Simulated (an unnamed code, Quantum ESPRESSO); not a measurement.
# AlN (F-43m): what a setting does to the phonons, part 2 of 5

Wanted: convergence of the phonon frequencies of AlN (F-43m).

Quantum ESPRESSO 7.5; DFT LDA, scalar-relativistic, plane waves, PseudoDojo stringent norm-conserving pseudopotentials.

So far. Step 2 (A probe with smearing): A gap of 3.3 eV opens on this mesh, so the crystal is taken as an insulator; the start stands at -4.8 GPa. Step 4 (Ground state): The cell stands at 0.012 GPa, close enough for phonons. The relaxed cell has a = 4.333 Å (conventional setting).

### 5. Zone-centre response

At q = 0 one unit cell holds all displacements; symmetry groups them into irreducible representations that are solved one by one. The response to a field gives ε∞ and the Born charges, which polar modes need.

Input file ph.in:

```
phonons
 &inputph
    prefix='x',
    outdir='./tmp',
    fildyn='g.dyn',
    tr2_ph=1.0d-18,
    epsil=.true.,
 /
0.000000000000 0.000000000000 0.000000000000
```

Launch:

```
$ OMP_NUM_THREADS=1 mpirun -n 2 ph.x -nk 2 -in ph.in > ph.out
```

What it wrote:

```text
[banners, grids, parts of the stress and lines that vanish by symmetry left out]
[banner, memory and clock lines left out]
Program PHONON v.7.5

     ./tmp/x.save/

     IMPORTANT: XC functional enforced from input :
     Exchange-correlation= PW
                           (   1   4   0   0   0   0   0)
     Any further DFT definition will be discarded
     Please, verify this is what you really want

     G-vector sticks info

     Reading collected, re-writing distributed wavefunctions in ./tmp/

     Number and degeneracy of irreps per q-point
       N         xq(1)         xq(2)         xq(3)   N irreps
       1   0.000000000   0.000000000   0.000000000       2
        3   3

     Calculation of q =    0.0000000   0.0000000   0.0000000

     phonons

     bravais-lattice index     =            0
     lattice parameter (alat)  =       5.7899  a.u.
     unit-cell volume          =     137.2472 (a.u.)^3
     number of atoms/cell      =            2
     number of atomic types    =            2
     kinetic-energy cut-off    =      84.0000  Ry
     charge density cut-off    =     336.0000  Ry
     convergence threshold     =      1.0E-18
     beta                      =       0.7000
     number of iterations used =            4
     Exchange-correlation= PW
                           (   1   4   0   0   0   0   0)

     celldm(1)=    5.78992  celldm(2)=    0.00000  celldm(3)=    0.00000
     celldm(4)=    0.00000  celldm(5)=    0.00000  celldm(6)=    0.00000

     crystal axes: (cart. coord. in units of alat)
               a(1) = ( -0.7071  0.0000  0.7071 )
               a(2) = (  0.0000  0.7071  0.7071 )
               a(3) = ( -0.7071  0.7071  0.0000 )

     reciprocal axes: (cart. coord. in units 2 pi/alat)
               b(1) = ( -0.7071 -0.7071  0.7071 )
               b(2) = (  0.7071  0.7071  0.7071 )
               b(3) = ( -0.7071  0.7071 -0.7071 )

     Atoms inside the unit cell:

     Cartesian axes

     site n.  atom      mass           positions (alat units)
        1  Al     26.9815   tau(    1) = (    0.00000    0.00000    0.00000  )
        2  N      14.0070   tau(    2) = (   -1.06066    1.06066    1.06066  )

     Computing dynamical matrix for
                    q = (   0.0000000   0.0000000   0.0000000 )

     25 Sym.Ops. (with q -> -q+G )

     G cutoff =  285.3154  (  14211 G-vectors)     FFT grid: ( 36, 36, 36)
     number of k points=    29
                       cart. coord. in units 2pi/alat
        k(    1) = (   0.0000000   0.0000000   0.0000000), wk =   0.0039062
        k(    2) = (  -0.0883883   0.0883883  -0.0883883), wk =   0.0312500
        k(    3) = (  -0.1767767   0.1767767  -0.1767767), wk =   0.0312500
        [... further k-points left out ...]

     PseudoPot. # 1 for Al read from file:
     ./pseudo/Al.upf
     Pseudo is Norm-conserving + core correction, Zval =  3.0
     Using radial grid of 1854 points,  6 beta functions with:
                l(1) =   0
                l(2) =   0
                l(3) =   1
                l(4) =   1
                l(5) =   2
                l(6) =   2

     PseudoPot. # 2 for N  read from file:
     ./pseudo/N.upf
     Pseudo is Norm-conserving + core correction, Zval =  5.0
     Using radial grid of 1058 points,  4 beta functions with:
                l(1) =   0
                l(2) =   0
                l(3) =   1
                l(4) =   1

     Mode symmetry, T_d (-43m)  point group:

     Electric field:
     Dielectric constant
     Born effective charges as d Force / d E

     Atomic displacements:
     There are    2 irreducible representations

     Representation     1      3 modes -  To be done

     Representation     2      3 modes -  To be done

     Alpha used in Ewald sum =   2.8000

     Electric Fields Calculation

      iter #   1   av.it.:   7.0
      thresh= 1.000E-02 alpha_mix =  0.700 |ddv_scf|^2 =  5.069E-08

      iter #   2   av.it.:  11.9
      thresh= 2.251E-05 alpha_mix =  0.700 |ddv_scf|^2 =  4.248E-10

      iter #   3   av.it.:  12.4
      thresh= 2.061E-06 alpha_mix =  0.700 |ddv_scf|^2 =  3.178E-11

      iter #   4   av.it.:  12.3
      thresh= 5.638E-07 alpha_mix =  0.700 |ddv_scf|^2 =  2.981E-13

      iter #   5   av.it.:  11.4
      thresh= 5.459E-08 alpha_mix =  0.700 |ddv_scf|^2 =  5.115E-16

      iter #   6   av.it.:  12.2
      thresh= 2.262E-09 alpha_mix =  0.700 |ddv_scf|^2 =  3.784E-18

      iter #   7   av.it.:  12.4
      thresh= 1.945E-10 alpha_mix =  0.700 |ddv_scf|^2 =  3.995E-20

     End of electric fields calculation

          Dielectric constant in cartesian axis

          (       4.500017199      -0.000000000       0.000000000 )
          (      -0.000000000       4.500017199      -0.000000000 )
          (       0.000000000      -0.000000000       4.500017199 )

          Effective charges (d Force / dE) in cartesian axis without acoustic sum rule applied (asr)

           atom    1  Al    Mean Z*:        2.52838
      Ex  (        2.52838        0.00000       -0.00000 )
      Ey  (       -0.00000        2.52838        0.00000 )
      Ez  (       -0.00000        0.00000        2.52838 )
           atom    2  N     Mean Z*:       -2.53146
      Ex  (       -2.53146        0.00000       -0.00000 )
      Ey  (        0.00000       -2.53146        0.00000 )
      Ez  (       -0.00000        0.00000       -2.53146 )

          Effective charges Sum: Mean:       -0.00308
             -0.00308        0.00000       -0.00000
              0.00000       -0.00308        0.00000
             -0.00000        0.00000       -0.00308

          Effective charges (d Force / dE) in cartesian axis with asr applied:
           atom    1  Al    Mean Z*:        2.52992
      E*x (        2.52992       -0.00000       -0.00000 )
      E*y (       -0.00000        2.52992       -0.00000 )
      E*z (        0.00000       -0.00000        2.52992 )
           atom    2  N     Mean Z*:       -2.52992
      E*x (       -2.52992        0.00000        0.00000 )
      E*y (        0.00000       -2.52992        0.00000 )
      E*z (       -0.00000        0.00000       -2.52992 )

     Representation #   1 modes #   1   2   3

     Self-consistent Calculation

      iter #   1   av.it.:   8.0
      thresh= 1.000E-02 alpha_mix =  0.700 |ddv_scf|^2 =  5.680E-07

      iter #   2   av.it.:  12.4
      thresh= 7.536E-05 alpha_mix =  0.700 |ddv_scf|^2 =  5.316E-09

      iter #   3   av.it.:  12.4
      thresh= 7.291E-06 alpha_mix =  0.700 |ddv_scf|^2 =  8.196E-11

      iter #   4   av.it.:  12.6
      thresh= 9.053E-07 alpha_mix =  0.700 |ddv_scf|^2 =  7.456E-13

      iter #   5   av.it.:  12.3
      thresh= 8.635E-08 alpha_mix =  0.700 |ddv_scf|^2 =  1.873E-15

      iter #   6   av.it.:  12.2
      thresh= 4.328E-09 alpha_mix =  0.700 |ddv_scf|^2 =  1.896E-17

      iter #   7   av.it.:  12.4
      thresh= 4.355E-10 alpha_mix =  0.700 |ddv_scf|^2 =  2.104E-19

     End of self-consistent calculation

     Convergence has been achieved

     Representation #   2 modes #   4   5   6

     Self-consistent Calculation

      iter #   1   av.it.:   5.8
      thresh= 1.000E-02 alpha_mix =  0.700 |ddv_scf|^2 =  3.424E-09

      iter #   2   av.it.:  12.6
      thresh= 5.851E-06 alpha_mix =  0.700 |ddv_scf|^2 =  2.204E-10

      iter #   3   av.it.:  12.3
      thresh= 1.485E-06 alpha_mix =  0.700 |ddv_scf|^2 =  3.893E-12

      iter #   4   av.it.:  12.4
      thresh= 1.973E-07 alpha_mix =  0.700 |ddv_scf|^2 =  3.255E-14

      iter #   5   av.it.:  12.9
      thresh= 1.804E-08 alpha_mix =  0.700 |ddv_scf|^2 =  1.401E-16

      iter #   6   av.it.:  12.8
      thresh= 1.184E-09 alpha_mix =  0.700 |ddv_scf|^2 =  5.436E-18

      iter #   7   av.it.:  12.6
      thresh= 2.331E-10 alpha_mix =  0.700 |ddv_scf|^2 =  1.760E-20

     End of self-consistent calculation

     Convergence has been achieved

     Number of q in the star =    1
     List of q in the star:
          1   0.000000000   0.000000000   0.000000000

          Dielectric constant in cartesian axis

          (       4.500017199      -0.000000000       0.000000000 )
          (      -0.000000000       4.500017199      -0.000000000 )
          (       0.000000000      -0.000000000       4.500017199 )

          Effective charges (d Force / dE) in cartesian axis without acoustic sum rule applied (asr)

           atom    1  Al    Mean Z*:        2.52838
      Ex  (        2.52838        0.00000       -0.00000 )
      Ey  (       -0.00000        2.52838        0.00000 )
      Ez  (       -0.00000        0.00000        2.52838 )
           atom    2  N     Mean Z*:       -2.53146
      Ex  (       -2.53146        0.00000       -0.00000 )
      Ey  (        0.00000       -2.53146        0.00000 )
      Ez  (       -0.00000        0.00000       -2.53146 )

          Effective charges Sum: Mean:       -0.00308
             -0.00308        0.00000       -0.00000
              0.00000       -0.00308        0.00000
             -0.00000        0.00000       -0.00308

          Effective charges (d Force / dE) in cartesian axis with asr applied:
           atom    1  Al    Mean Z*:        2.52992
      E*x (        2.52992       -0.00000       -0.00000 )
      E*y (       -0.00000        2.52992       -0.00000 )
      E*z (        0.00000       -0.00000        2.52992 )
           atom    2  N     Mean Z*:       -2.52992
      E*x (       -2.52992        0.00000        0.00000 )
      E*y (        0.00000       -2.52992        0.00000 )
      E*z (       -0.00000        0.00000       -2.52992 )

     Diagonalizing the dynamical matrix

     q = (    0.000000000   0.000000000   0.000000000 )

 **************************************************************************
     freq (    1) =       0.034453 [THz] =       1.149227 [cm-1]
     freq (    2) =       0.034453 [THz] =       1.149227 [cm-1]
     freq (    3) =       0.034453 [THz] =       1.149227 [cm-1]
     freq (    4) =      20.071159 [THz] =     669.501791 [cm-1]
     freq (    5) =      20.071159 [THz] =     669.501791 [cm-1]
     freq (    6) =      20.071159 [THz] =     669.501791 [cm-1]
 **************************************************************************

     Mode symmetry, T_d (-43m)  point group:

     freq (   1-   3) =          1.1  [cm-1]   --> T_2  G_15 P_4   I+R
     freq (   4-   6) =        669.5  [cm-1]   --> T_2  G_15 P_4   I+R
```

Numbers from this step:

- miss of the charge sum rule: 0.003080 e
- largest acoustic frequency at the zone centre before the sum rule: 1.15 cm⁻¹
- highest optical zone-centre mode (no LO-TO term): 669.5 cm⁻¹
- lowest optical zone-centre mode: 669.5 cm⁻¹
- mean high-frequency dielectric constant: 4.5
- largest Born charge in size (third of the trace): 2.531 e

Born charge (rows field, columns displacement), before the sum rule (e), principal values of the symmetric part by kind of site:

```tsv
atom	atoms with these values	low	middle	high	mean
Al1	1	2.53	2.53	2.53	2.53
N2	1	-2.53	-2.53	-2.53	-2.53
```

In full for Al1:

```
2.53 0.00 0.00
0.00 2.53 0.00
0.00 0.00 2.53
```

High-frequency dielectric tensor:

```
4.50 0.00 0.00
0.00 4.50 0.00
0.00 0.00 4.50
```

The acoustic modes at Γ come out as far as 1.1 cm⁻¹ from zero, where they should vanish, a small numerical error; the Born charges miss their sum rule by 0.0031 e, which is good.

### 6. Modes with the sum rule

A rigid shift of the crystal must cost nothing, but grids and finite bases break this; the acoustic sum rule is imposed before the matrix is diagonalised again. With Born charges the intensities follow, and the static dielectric tensor.

Input file dynmat.in:

```
 &input
    fildyn='g.dyn',
    asr='simple',
    fileig='dynmat.eig',
    lperm=.true.,
 /
```

Launch:

```
$ dynmat.x -in dynmat.in > dynmat.out
```

What it wrote:

```text
[banner, memory and clock lines left out]
Program DYNMAT v.7.5

     Reading Dynamical Matrix from file g.dyn
     ...Force constants read
     ...epsilon and Z* read
     A direction for q was not specified:TO-LO splitting will be absent

     Polarizability (A^3 units)
     multiply by 0.461537 for Clausius-Mossotti correction
         5.664573   -0.000000    0.000000
        -0.000000    5.664573   -0.000000
         0.000000   -0.000000    5.664573

     IR activities are in (D/A)^2/amu units

# mode   [cm-1]    [THz]      IR
    1     -0.00   -0.0000    0.0000
    2      0.00    0.0000    0.0000
    3      0.00    0.0000    0.0000
    4    669.50   20.0711   16.0152
    5    669.50   20.0711   16.0152
    6    669.50   20.0711   16.0152

Electronic dielectric permittivity tensor (relative, adimensional)
         4.500017   -0.000000    0.000000
        -0.000000    4.500017   -0.000000
         0.000000   -0.000000    4.500017

 ... with zone-center polar mode contributions
         8.246969    0.000000    0.000000
         0.000000    8.246969    0.000000
         0.000000    0.000000    8.246969
```

This step gave:

| Property | Result |
| --- | --- |
| mean static dielectric constant | 8.247 |

Unit eigenvectors of the mass-weighted matrix after the sum rule; no LO-TO term. Modes at Γ, with each element's share of the kinetic energy:

```tsv
mode	frequency (cm⁻¹)	symmetry	Al %	N %
1	0.0	acoustic	66	34
2	0.0	acoustic	66	34
3	0.0	acoustic	66	34
4	669.5	T2	34	66
5	669.5	T2	34	66
6	669.5	T2	34	66
```

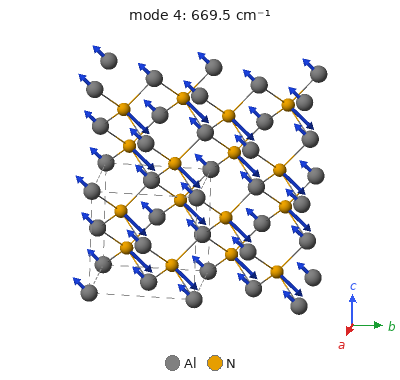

Displacement patterns of mode 4 at Γ; arrows are exaggerated. Bonds to atoms that aren't drawn are left out. 1×2×2 conventional cells are drawn. Some periodic images of atoms are drawn too.

Degenerate modes summed, no LO-TO term. Infrared lines, with heights relative to the strongest:

```tsv
position (cm⁻¹)	lines merged	label	IR intensity, relative
670	3	T2	100
```

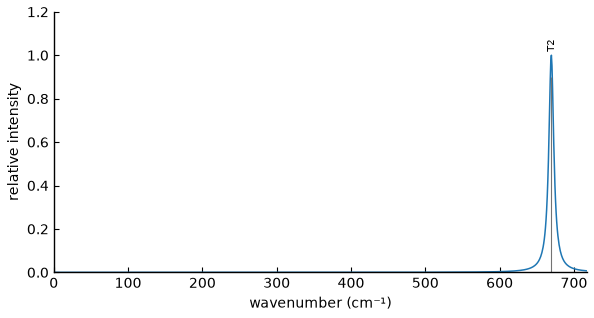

The infrared spectrum, broadened with Lorentzians of width 8 cm⁻¹; bars mark the lines.

Static dielectric tensor (ions relaxed, fixed cell):

```
8.25 0.00 0.00
0.00 8.25 0.00
0.00 0.00 8.25
```

The rule moves no optical mode by more than 0.1 cm⁻¹.

### 7. The LO-TO splitting (1 0 0)

A longitudinal polar mode sets up a macroscopic field that stiffens it; the term hangs on the direction from which q goes to zero.

Input file dynmat.in:

```
 &input
    fildyn='g.dyn',
    asr='simple',
    fileig='dynmat.eig',
    q(1)=1.0,
    q(2)=0.0,
    q(3)=0.0,
 /
```

Launch:

```
$ dynmat.x -in dynmat.in > dynmat.out
```

What it wrote:

```text
[banner, memory and clock lines left out]
Program DYNMAT v.7.5

     Reading Dynamical Matrix from file g.dyn
     ...Force constants read
     ...epsilon and Z* read

     Polarizability (A^3 units)
     multiply by 0.461537 for Clausius-Mossotti correction
         5.664573   -0.000000    0.000000
        -0.000000    5.664573   -0.000000
         0.000000   -0.000000    5.664573

     IR activities are in (D/A)^2/amu units

# mode   [cm-1]    [THz]      IR
    1     -0.00   -0.0000    0.0000
    2      0.00    0.0000    0.0000
    3      0.00    0.0000    0.0000
    4    669.50   20.0711   16.0152
    5    669.50   20.0711   16.0152
    6    906.34   27.1713   16.0152
```

Read from the output:

```
highest mode moved by the LO-TO term : 906.3 cm⁻¹
```

Zone-centre frequencies as printed; negative means imaginary. Modes:

```tsv
mode	frequency (cm⁻¹)
1	0
2	0
3	0
4	669.5
5	669.5
6	906.3
```

The field moves one mode, from 670 to 906 cm⁻¹; the others stay.

### 8. Ground state, cutoff 29 Ry

Energy, stress and frequencies converge at unlike rates, so the cutoff is scanned on the frequencies themselves.

Input file scf.in:

```
 &control
    calculation='scf',
    prefix='x',
    outdir='./tmp',
    pseudo_dir='./pseudo',
    tprnfor=.true.,
    tstress=.true.,
 /
 &system
    ibrav=0,
    nat=2,
    ntyp=2,
    ecutwfc=29.0,
    occupations='fixed',
    nbnd=6,
 /
 &electrons
    conv_thr=1.0d-12,
    mixing_beta=0.7,
    electron_maxstep=100,
 /
ATOMIC_SPECIES
 Al     26.9815  Al.upf
 N      14.0070  N.upf
CELL_PARAMETERS angstrom
    -2.166501375    0.000000000    2.166501375
     0.000000000    2.166501375    2.166501375
    -2.166501375    2.166501375    0.000000000
ATOMIC_POSITIONS crystal
 Al     0.000000000   0.000000000   0.000000000
 N      0.750000000   0.750000000   0.750000000
K_POINTS automatic
 8 8 8 0 0 0
```

Launch:

```
$ OMP_NUM_THREADS=1 mpirun -n 2 pw.x -nk 2 -in scf.in > scf.out
```

What it wrote:

```text
[banners, grids, parts of the stress and lines that vanish by symmetry left out]
[banner, memory and clock lines left out]
Program PWSCF v.7.5

[...]
kinetic-energy cutoff     =      29.0000  Ry
     charge density cutoff     =     116.0000  Ry
     scf convergence threshold =      1.0E-12
[...]
Exchange-correlation= SLA  PW   NOGX NOGC
                           (   1   4   0   0   0   0   0)
[...]
24 Sym. Ops. (no inversion) found
[...]
number of k points=    29
[...]
End of self-consistent calculation
[...]
highest occupied, lowest unoccupied level (ev):     7.2315   10.2449
!    total energy              =     -25.33564203 Ry
[...]
convergence has been achieved in  16 iterations
[...]
atom    1 type  1   force =     0.00000000    0.00000000   -0.00000000
     atom    2 type  2   force =     0.00000000   -0.00000000    0.00000000
     Total force =     0.000000     Total SCF correction =     0.000000
[...]
total   stress  (Ry/bohr**3)                   (kbar)     P=     -686.93
[...]
XML data file, charge density, pseudopotentials, collected wavefunctions
```

### 9. Linear response at Γ, cutoff 29 Ry

It starts from a fresh copy of the ground state of step 8.

Changes to ph.in since step 5:

```diff
@@ -4,3 +4,3 @@
     outdir='./tmp',
-    fildyn='g.dyn',
+    fildyn='s.dyn',
     tr2_ph=1.0d-18,
```

Launch:

```
$ OMP_NUM_THREADS=1 mpirun -n 2 ph.x -nk 2 -in ph.in > ph.out
```

What it wrote:

```text
[banners, grids, parts of the stress and lines that vanish by symmetry left out]
[banner, memory and clock lines left out]
Program PHONON v.7.5

[...]
Exchange-correlation= PW
                           (   1   4   0   0   0   0   0)
[...]
kinetic-energy cut-off    =      29.0000  Ry
     charge density cut-off    =     116.0000  Ry
     convergence threshold     =      1.0E-18
[...]
Exchange-correlation= PW
                           (   1   4   0   0   0   0   0)
[...]
q = (   0.0000000   0.0000000   0.0000000 )
     25 Sym.Ops. (with q -> -q+G )
     G cutoff =   98.5017  (   2891 G-vectors)     FFT grid: ( 20, 20, 20)
     number of k points=    29
[...]
Mode symmetry, T_d (-43m)  point group:
[...]
Dielectric constant
[...]
End of electric fields calculation
          Dielectric constant in cartesian axis
          (       4.766429033      -0.000000000       0.000000000 )
[...]
Ey  (       -0.00000        2.50095       -0.00000 )
      Ez  (        0.00000       -0.00000        2.50095 )
           atom    2  N     Mean Z*:       -2.51072
      Ex  (       -2.51072        0.00000       -0.00000 )
      Ey  (        0.00000       -2.51072       -0.00000 )
      Ez  (        0.00000       -0.00000       -2.51072 )
          Effective charges Sum: Mean:       -0.00977
[...]
Effective charges (d Force / dE) in cartesian axis with asr applied:
           atom    1  Al    Mean Z*:        2.50583
[...]
atom    2  N     Mean Z*:       -2.50583
[...]
q = (    0.000000000   0.000000000   0.000000000 )
[...]
freq (    1) =       0.480456 [THz] =      16.026281 [cm-1]
     freq (    2) =       0.480456 [THz] =      16.026281 [cm-1]
     freq (    3) =       0.480456 [THz] =      16.026281 [cm-1]
     freq (    4) =      20.981357 [THz] =     699.862740 [cm-1]
     freq (    5) =      20.981357 [THz] =     699.862740 [cm-1]
     freq (    6) =      20.981357 [THz] =     699.862740 [cm-1]
[...]
Mode symmetry, T_d (-43m)  point group:
     freq (   1-   3) =         16.0  [cm-1]   --> T_2  G_15 P_4   I+R
     freq (   4-   6) =        699.9  [cm-1]   --> T_2  G_15 P_4   I+R
```

### 10. Self-consistent run for the response, cutoff 42 Ry

Changes to scf.in since step 8:

```diff
@@ -12,3 +12,3 @@
     ntyp=2,
-    ecutwfc=29.0,
+    ecutwfc=42.0,
     occupations='fixed',
```

Launch:

```
$ OMP_NUM_THREADS=1 mpirun -n 2 pw.x -nk 2 -in scf.in > scf.out
```

What it wrote:

```text
[banners, grids, parts of the stress and lines that vanish by symmetry left out]
[banner, memory and clock lines left out]
Program PWSCF v.7.5

[...]
kinetic-energy cutoff     =      42.0000  Ry
     charge density cutoff     =     168.0000  Ry
     scf convergence threshold =      1.0E-12
[...]
Exchange-correlation= SLA  PW   NOGX NOGC
                           (   1   4   0   0   0   0   0)
[...]
24 Sym. Ops. (no inversion) found
[...]
number of k points=    29
[...]
End of self-consistent calculation
[...]
highest occupied, lowest unoccupied level (ev):     6.9641   10.1828
!    total energy              =     -25.60561509 Ry
[...]
convergence has been achieved in  17 iterations
[...]
atom    1 type  1   force =    -0.00000000    0.00000000    0.00000000
     atom    2 type  2   force =     0.00000000    0.00000000    0.00000000
     Total force =     0.000000     Total SCF correction =     0.000000
[...]
total   stress  (Ry/bohr**3)                   (kbar)     P=     -292.57
[...]
XML data file, charge density, pseudopotentials, collected wavefunctions
```

(Continued in part 3 of 5.)

[Host names and launcher messages were left out of these logs when they were recorded.]

[Logs are printed without paths, hosts, clocks, repeated set-up lines and the standing remarks that a program may print on its own settings, such as how far it seeks lower states.]

[Hosts, paths, dates, database ids (printed as entryN), source tags and the programs' standing remarks are cut or masked in the printed files.]
